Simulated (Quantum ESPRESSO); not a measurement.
# SrWO₄: crystal structure

SrWO₄ in the tetragonal space group I4₁/a, a = 5.368 Å and c = 11.678 Å. Cell and atoms were relaxed with PBEsol with D3(BJ) dispersion in Quantum ESPRESSO.

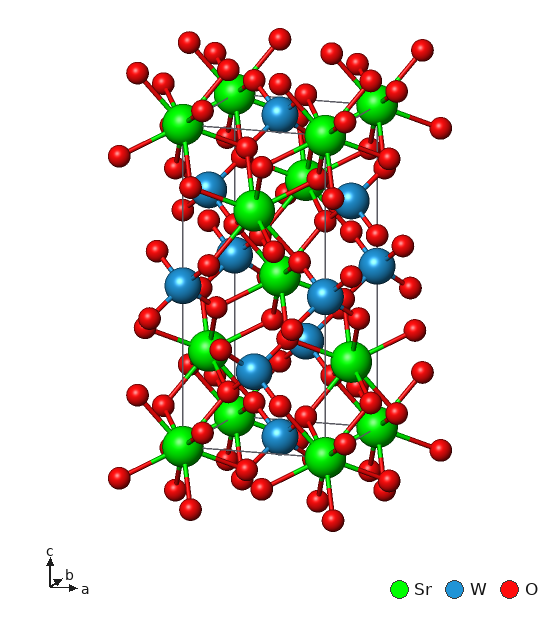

Thin lines mark the conventional cell. Atoms beyond the cell are drawn where they complete the neighbours of those inside.

Each Sr has eight O neighbours, 2.52–2.56 Å away. Each W has four O neighbours, 1.79 Å away, at the corners of a tetrahedron. No two WO₄ tetrahedra have an atom in common. Each O is bound to two Sr and one W. The bonds link all atoms into one three-dimensional net.

With 4 formula units in a cell of 336.5 Å³ the density is 6.62 g/cm³.

Cost of the run (Quantum ESPRESSO's pw.x, cell relaxation, PBEsol+D3(BJ), SrWO4, 12 atoms, k-mesh 4×4×4, cutoff 612.3 eV): 14 min of wall time on 4 MPI ranks of Arm Neoverse V1, shared host.

[This study's Quantum ESPRESSO runs used version 7.5.]
